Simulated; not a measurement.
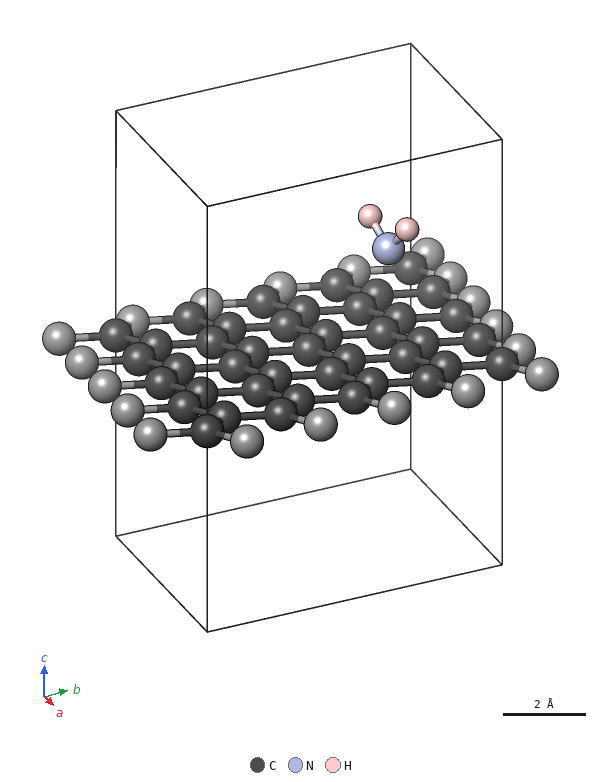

**Figure 1.** The structure (ball-and-stick view of the cell of the calculation, with the vacuum cut short, seen slightly off an axis; neighbours outside the cell are drawn fainter). An atom can appear more than once, as a periodic image. Near neighbours in the periodic cell (some may lie outside the picture): C has 3 C at 1.42 Å; N has 2 H at 1.03 Å; H has 1 N at 1.03 Å.

## Single-point calculation, with input and output: C$_{32}$H$_{2}$N (part 1 of 2)

System: C$_{32}$H$_{2}$N (slab, 35 atoms in the cell).
Method: DFT PBE+D3(BJ), scalar-relativistic, plane waves, PAW, spin-polarised.

The structure derives from an entry of the Crystallography Open Database. It belongs to a series of runs on one base structure; here: NH2 at a hollow C-C site, density for the difference.

## The input
```yaml
crystal:
  lattice:
    - [9.8617287217, 0.0, 0.0]
    - [-4.9308643608, 8.5405075982, 0.0]
    - [0.0, 0.0, 21.4340762712]
  atoms:
    - { symbol: C, position: [-5.15444e-05, -0.0001393717, 0.4574032526] }
    - { symbol: C, position: [-1.70544e-05, 0.2499966176, 0.4575917633] }
    - { symbol: C, position: [-4.5121e-05, 0.5001043954, 0.4574060252] }
    - { symbol: C, position: [-7.68651e-05, 0.7499604547, 0.4572104589] }
    - { symbol: C, position: [0.2499808849, -1.45749e-05, 0.4575474411] }
    - { symbol: C, position: [0.2500322689, 0.2500032573, 0.4575900581] }
    - { symbol: C, position: [0.2500234215, 0.5000244273, 0.4575871692] }
    - { symbol: C, position: [0.249985585, 0.7500118357, 0.4575415632] }
    - { symbol: C, position: [0.5000312396, 2.79613e-05, 0.4576169582] }
    - { symbol: C, position: [0.5000761609, 0.2500782615, 0.4575311764] }
    - { symbol: C, position: [0.5001711375, 0.5000958803, 0.4574171236] }
    - { symbol: C, position: [0.5000695905, 0.7500160606, 0.4575315584] }
    - { symbol: C, position: [0.7500378093, -1.75023e-05, 0.4575444747] }
    - { symbol: C, position: [0.7500408931, 0.2500766687, 0.4575378294] }
    - { symbol: C, position: [0.7500576289, 0.5001117118, 0.4572503048] }
    - { symbol: C, position: [0.7500512929, 0.7499494669, 0.457239928] }
    - { symbol: C, position: [0.1665905058, 0.0832550719, 0.4575311764] }
    - { symbol: C, position: [0.1666354271, 0.333305372, 0.4576169582] }
    - { symbol: C, position: [0.1665970762, 0.5833172727, 0.4575315584] }
    - { symbol: C, position: [0.1664955292, 0.833237453, 0.4574171236] }
    - { symbol: C, position: [0.4166343978, 0.0833300761, 0.4575900581] }
    - { symbol: C, position: [0.4166857818, 0.3333479083, 0.4575474411] }
    - { symbol: C, position: [0.4166810817, 0.5833214976, 0.4575415632] }
    - { symbol: C, position: [0.4166432452, 0.833308906, 0.4575871692] }
    - { symbol: C, position: [0.6666837211, 0.0833367158, 0.4575917633] }
    - { symbol: C, position: [0.666718211, 0.3334727051, 0.4574032526] }
    - { symbol: C, position: [0.6667435318, 0.5833728787, 0.4572104589] }
    - { symbol: C, position: [0.6667117877, 0.8332289379, 0.4574060252] }
    - { symbol: C, position: [0.9166257736, 0.0832566647, 0.4575378294] }
    - { symbol: C, position: [0.9166288573, 0.3333508356, 0.4575444747] }
    - { symbol: C, position: [0.9166153738, 0.5833838664, 0.457239928] }
    - { symbol: C, position: [0.9166090378, 0.8332216215, 0.4572503048] }
    - { symbol: "N", position: [0.8333333333, 0.6666666667, 0.6005242047], spin: 0.24 }
    - { symbol: H, position: [0.7402731779, 0.6328321107, 0.6308840587] }
    - { symbol: H, position: [0.9263934888, 0.7005012227, 0.6308840587] }
basis:
  ecutwfc: 600.0
  fft_grid_basis: typed
kpoints:
  mp_grid: { grid: [3, 3, 1] }
hamiltonian:
  xc: pbe
  dispersion: d3bj
  pseudopotentials: { kind: paw }
scf:
  occupations: { method: gaussian, width: 0.05 }
output:
  forces: true
  eigenvalues: true
  populations: true
  write_density: true
  volumetric_format: npy
  bader: true
efield:
  axis: 3
  dipole_correction: true
  ramp_width: 0.04
magnetization:
  spin_polarized: true
checkpoint:
  read: start.run
  write: ck
  compress: false
  write_wavefunctions: false
  write_every: 100000
```

Hardware: 4 threads of AMD EPYC (Zen 3), 32 GiB of memory available, shared host.

Launched with:
```bash
dft run input.yaml --threads 4 --pin off --max-ram 8847MiB --backend cpu --events-out ev --progress --plain --runs-dir out
```

## What the program printed
```
Warning: checkpoint.read: spin seed differs: saved bf6bc9fc655b…, current 82dc05e7d635…; the loaded state replaces the seed-built initial guess (but the starting_ns of a DFT+U solve that opens without the state's occupation matrices), so the run may converge into the producing seed's basin, or, where the symmetry group that follows from this deck's starting moments and starting_ns does not hold the saved magnetisation, lose that magnetisation at its first build. Where atoms have moved since the state was saved, this difference can also decide whether moments are moved with them. A self-consistent run of this deck without the state starts from its starting moments and, under a DFT+U term, its starting_ns
Engine: dft, x86_64-unknown-linux-gnu
Pseudopotentials: kind: paw
Pseudopotential: C, paw, valence charge 4, recommended cutoff 420 eV (normal), C.paw
Pseudopotential: N, paw, valence charge 5, recommended cutoff 420 eV (normal), N.paw
Pseudopotential: H, paw, valence charge 1, recommended cutoff 420 eV (normal), H.paw
Functional definition: PBE
  parameter kappa = 0.804
  parameter beta = 0.06672455060314922
  exchange = pbe_x(kappa = kappa, mu = beta*pi^2/3)
  correlation = pbe_c(beta = beta)
Crystal: 35 atoms, lattice volume = 1805.267 Å³
Basis set: ecut = 600 eV, 60229 PW (Γ), exchange–correlation on 160×160×360 points (8 copies of the dense FFT grid, shifted against one another)
Bands: 103, of which v1, the nominal top of the filled ones, is band 68 counted from 1 (67 counted from 0)
Symmetry: 2 space group operations
k-points: 5 of 9
Non-local potential: C, projectors of the file, l = 0: 2, l = 1: 2, l = 2: 1
Non-local potential: N, projectors of the file, l = 0: 2, l = 1: 2, l = 2: 1
Non-local potential: H, projectors of the file, l = 0: 2, l = 1: 1
PAW form: soft (Blöchl's): semilocal exchange-correlation on the pseudo side does not see the compensation charge
PAW one-centre angular grid: C, 110 points (default); XC on 64 Gauss nodes
PAW one-centre angular grid: N, 110 points (default); XC on 64 Gauss nodes
PAW one-centre angular grid: H, 110 points (default); XC on 64 Gauss nodes
Initial density: read from a saved state, or passed on in memory by an earlier SCF of this step, an earlier step, the calling program or the single point that the run made first
Stability of the state it starts from, as read at its close in the collinear treatment: not read, because the mixer in use, unlike msr1, does not test its closes by its own steps (another_mixer); its run was given moments
Starting moments: Σ|m| = 0.24 μB on 1 of 35 sites; this step starts from the density that it was given
Initial wavefunctions: pseudopotential atomic-orbital guess
Functional: x = pbe(κ = 0.804, μ = 0.2195149727645171), c = pbe(β = 0.06672455060314922)
iter 1 solved again at ethr=4.62e-7 eV; its pass at ethr=3.10e-3 eV (dr2=6.23e-4 eV) is discarded
SCF iter   1: F=—  HF=-8447.291345 eV  |F-HF|=—  |Δ(HF+E_count)|=         —  Δρ=5.93e-7 (↑5.93e-7 ↓4.46e-7)  dr2=9.28e-9  dr2_m=3.75e-10  M=0.803 μB ∫|m|=0.989 μB  β_m=1.20  ethr=4.62e-7  p=0.069 e·Å  D=6.89e-3 V/Å  ΔV_dip=-0.15 eV  dr2_dipole=1.75e-10  V_vac-E_F(+/−)=4.10/4.25 eV  ⟨swp⟩=10.9  Hψ=12204  notcnv=0  defer=44
efield: sawtooth ramp at fractional position 0.9800 (handed on by an earlier solve), width 0.0400; the density the first Hamiltonian is built on has a dipole p = 0.069 e·Å; the dipole correction subtracts the counter field D = 6.89e-3 V/Å, which shifts the + side's vacuum level by -0.15 eV against the − side's; the planar-averaged density in the ramp window peaks in size at 5.2e-8 e/Å³
eigensolver tolerance schedule: the retry pair's looser diagonalisation over-reported the residual by 67193.13 of it (diagonalisation noise at an unbounded share of the residual, at the tolerance the schedule requests for it); recorded, not acted on — ethr = c·dr2/N_el stays at c = 1.0e-1
preconditioner: auto → Resta (q_TF=auto, 1.771 Å⁻¹)  ε∞=1.5  [insulator: Δε(μ)=0.049 eV  Ē_g=13.744 eV  σ=0.050 eV  W_gap=0.50  n_scr=174 (ndim 8)  ℏωp=10.2 eV  f_vac=0.785  D(μ)=11.61/eV (n_scr^D=36)  ε∞_Penn≈1.5  vacuum switching on, ρ_ref=1.4e-2 e/Å³]
spin=Collinear: Resta preconditioning applied to the charge; magnetization (m = ρ↑ − ρ↓) channel mixes plain (no charge-response kernel on spin).
SCF iter   2: F=—  HF=-8447.291596 eV  |F-HF|=—  |Δ(HF+E_count)|=   2.51e-4  Δρ=8.90e-7 (↑2.93e-7 ↓8.90e-7)  dr2=2.86e-8  dr2_m=3.66e-9  M=0.803 μB ∫|m|=0.989 μB  β_m=0.30  ethr=6.87e-12  p=0.069 e·Å  D=6.88e-3 V/Å  ΔV_dip=-0.15 eV  dr2_dipole=1.96e-9  V_vac-E_F(+/−)=4.10/4.25 eV  ⟨swp⟩=36.5  Hψ=7759  notcnv=0
density mixer auto → msr1: gapped (density of states about μ 0.17 of a free-electron gas's, 174 screened modes)
SCF iter   3: F=—  HF=-8447.291596 eV  |F-HF|=—  |Δ(HF+E_count)|=   4.07e-9  Δρ=1.45e-6 (↑2.82e-7 ↓1.45e-6)  dr2=1.07e-7  dr2_m=8.06e-9  M=0.803 μB ∫|m|=0.989 μB  β_m=0.18  ethr=6.87e-12  p=0.069 e·Å  D=6.89e-3 V/Å  ΔV_dip=-0.15 eV  dr2_dipole=7.01e-9  V_vac-E_F(+/−)=4.10/4.25 eV  ⟨swp⟩=2.0  Hψ=1601  notcnv=0  recentre
SCF iter   4: F=-8447.291596 eV  HF=-8447.291596 eV  |F-HF|=8.69e-9  |Δ(HF+E_count)|=   2.63e-9  Δρ=3.19e-7 (↑2.00e-7 ↓3.19e-7)  dr2=3.09e-9  dr2_m=4.79e-10  M=0.803 μB ∫|m|=0.989 μB  ethr=6.87e-12  p=0.069 e·Å  D=6.89e-3 V/Å  ΔV_dip=-0.15 eV  dr2_dipole=1.68e-10  V_vac-E_F(+/−)=4.10/4.25 eV  ⟨swp⟩=2.9  Hψ=2839  notcnv=0
SCF 1 converged in 4 iterations: F = -8447.291596 eV  dr2 = 3.09e-9
  greatest PAW one-centre occupation: 0.826 electrons in one spin orbital (limit 2), on the N atom at site 32 (counted from 0), in its partial waves of l = 0
```

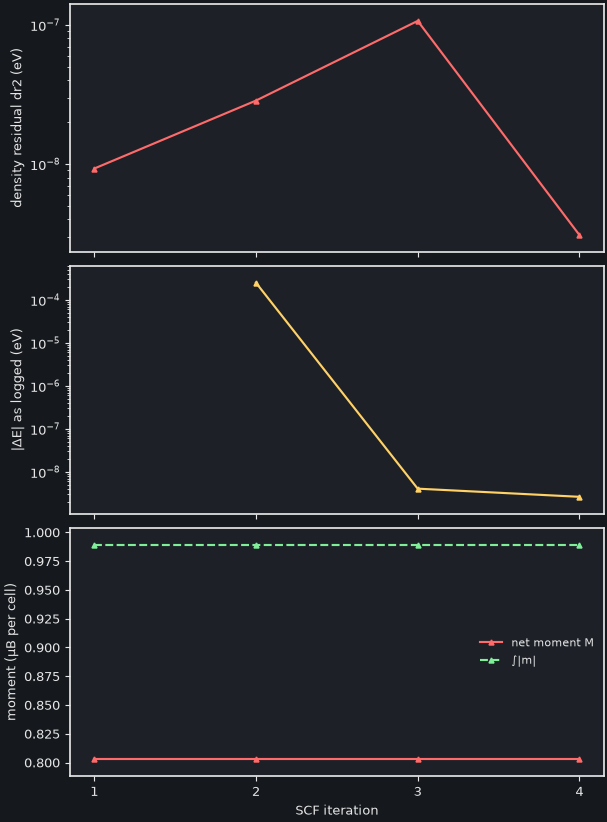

**Figure 2.** Convergence of the self-consistent field: density residual dr2, size of the energy change and magnetic moment against the SCF iteration. The residual falls unevenly and jumps up by a factor of two or more 2 times on the way down. The net moment stays at 0.8 μB per cell.

```
SCF converged after 4 iterations
Magnetization: 0.8027 μB (67.9013 up, 67.0987 down)
Absolute magnetization: 0.9897 μB (∫|ρ↑−ρ↓|, with the PAW one-centre terms)
Spin contamination: 0.1239 ħ² per cell (⟨S²⟩ above its minimum at these occupations)
Per-site moments (μB) at R_I (Å): [(-0.0011042718304095853, 0.5870640157063427), (-0.0007867294409063659, 0.5871099701824974), (-0.0010276026002351715, 0.5869937355424693), (-0.0008515581901488977, 0.5868306256309167), (-0.0008884244160384767, 0.5871136826184289), (-0.0007390807807606193, 0.5871136826184289), (-0.0007196848340250864, 0.5871283206421449), (-0.0008822824130975393, 0.5871283206421453), (-0.0005597334125821819, 0.587109970182497), (-0.0008077324641205812, 0.587074339886337), (-0.0008649045316150294, 0.5868306256309165), (-0.0008301317772223539, 0.5870749066910625), (-0.0008469886080041167, 0.5868826404382742), (-0.000818648791499652, 0.5868826404382741), (0.00044364005127357347, 0.586776178227946), (3.634031713318038e-5, 0.5867761782279467), (-0.0008077324641206113, 0.5870743398863378), (-0.0005597334125821765, 0.5871099701824974), (-0.0008301317772223425, 0.5870749066910622), (-0.0008649045316150123, 0.5868306256309167), (-0.0007390807807606296, 0.5871136826184289), (-0.0008884244160384726, 0.5871136826184289), (-0.0008822824130975275, 0.5871283206421449), (-0.0007196848340250726, 0.5871283206421453), (-0.0007867294409063775, 0.587109970182497), (-0.0011042718304095688, 0.5870640157063427), (-0.0008515581901488838, 0.5868306256309165), (-0.0010276026002351561, 0.5869937355424697), (-0.0008186487914996597, 0.5868826404382742), (-0.0008469886080041159, 0.5868826404382741), (3.63403171331864e-5, 0.586776178227946), (0.0004436400512736015, 0.5867761782279467), (0.21418575484525235, 0.42685446674173994), (-0.0037843936502289653, 0.42685446674173994), (-0.0037843936502290256, 0.4268544667417401)]
Free energy (F): -8447.291596 eV
Harris-Foulkes:  -8447.291596 eV  (|F-HF|=8.69e-9)
Internal energy: -8447.277086 eV  (E = F + TS)
E sigma→0 (E₀):  -8447.284341 eV
Entropy (-TS):   -0.014510 eV (-0.415 meV/atom)
Fermi energy:    -2.375815 eV
Dipole field:    D = 0.006891 V/Å  (p = 0.068752 e·Å, saw-weighted, corrected)
Work function:   Φ+ = 4.0987 eV   Φ− = 4.2464 eV
Levels:          The Fermi level and band energies are counted from a zero that moves with the ramp; work functions are not
--- Per-component energies (eV) ---
  E_band       = -1543.009375
  E_kinetic    = 3059.673076
  E_local      = -59146.205803  (includes V_loc(G=0)·N_el)
  E_nonlocal   = 924.913337
  E_hartree    = 27926.186559
  E_xc         = -1610.470173
  E_vxc        = -1996.081979  (∫ρ·V_xc dr)
  E_paw        = -3307.496982  (= ΣΔE_a)
  E_vpaw       = -238.366517  (= ΣTr[D̂ρ^β])
  E_aug_tail   = -0.000065  (compensation charges beyond the density's cutoff)
  E_efield     = 0.000237  (sawtooth field / dipole correction)
  E_vefield    = 0.691701  (∫n·V_field dr)
  E_ewald      = 23709.074893
  E_disp       = -2.952165  (pairwise vdW)
  E_smearing   = -0.014510  (= −TS)
  E_closure    = -0.000000  (closes the sum)
  Σ components = -8447.291596   (vs F -8447.291596, Δ=0.00e0)
```

The PBE+D3(BJ) single point behind this (35 atoms in its input) took 6.4 min on 4 threads of AMD EPYC 7R13 (Zen 3). The machine was shared, and the program was a development build.
